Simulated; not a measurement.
Below: the absorbance of the free sheet against photon energy of CdF2 (model structure).

Method: DFT, PBE, plane waves, norm-conserving files, scalar-relativistic, independent-particle optical response without local fields. Run with response mesh 16×16×1, line width 0.2 eV, cutoff 1320 eV, fixed occupations, geometry relaxed. Values taken over the cell's volume include its vacuum. Excitons and phonon-assisted transitions are missing, and so are local fields; PBE gaps are as a rule too small, which pulls the onset down and the polarisability up.

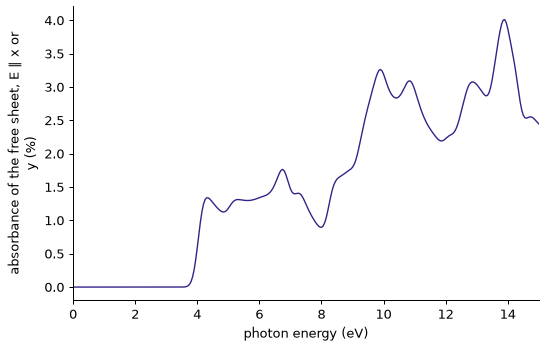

Absorbance of the free sheet, E ∥ x or y, plotted against photon energy.

Q: What are the main numbers here, and why do they look so?

Light drives vertical transitions, so the absorption sets in only above the least direct gap, 3.94 eV, apart from the broadening. Distinct peaks of the absorbance of the free sheet, E ∥ x or y stand at 6.75, 9.90 and 13.90 eV; the one at 13.9 eV is strongest. It passes 3 % of its top at 3.85 eV.

Run time: 90 s on 4 threads of Intel Xeon Platinum 8559C (Emerald Rapids), shared host (SCF and optical response, PBE, CdF2, 3 atoms, k-mesh 6×6×1, cutoff 1320 eV, dense mesh 16×16×1).

[Hosts, paths, dates, database ids (printed as entryN), source tags and the programs' standing remarks are cut or masked in the printed files.]
